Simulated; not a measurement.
# Electron bands of MoTe₂, by element

A single layer of MoTe₂ with a hexagonal cell, 3.6 Å from its lowest to its highest nuclei, a = 3.491 Å in the plane. Calculated with the PBEsol functional and spin–orbit coupling (a plane-wave cutoff of 420 eV and 12 × 12 × 1 k-points). The size of the dots shows how much of each state lies on each element, as shares of the weight projected on atoms.

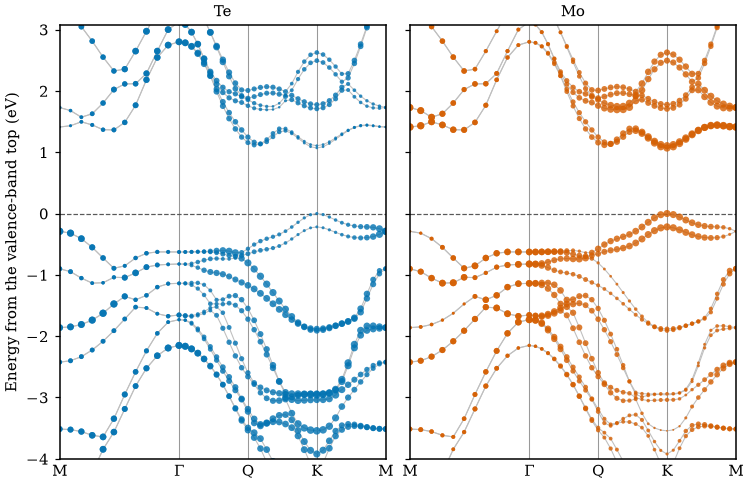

At the valence-band top, at K, 84 % of the weight lies on Mo and 16 % on Te. At the conduction-band bottom, at K, 89 % of the weight lies on Mo and 11 % on Te. Both band edges lie at K on this path. The smallest gap on the path, 1.07 eV, is a vertical one to within 0.01 eV. Gaps from PBEsol tend to fall short of measured ones, often by a third or more.

Cost of the run (SCF, fields at the nuclei and bands, PBEsol, spin-orbit, Te2Mo, 3 atoms, k-mesh 12×12×1, cutoff 420 eV): 55 s of wall time on 4 threads of Arm Neoverse V2, shared host.
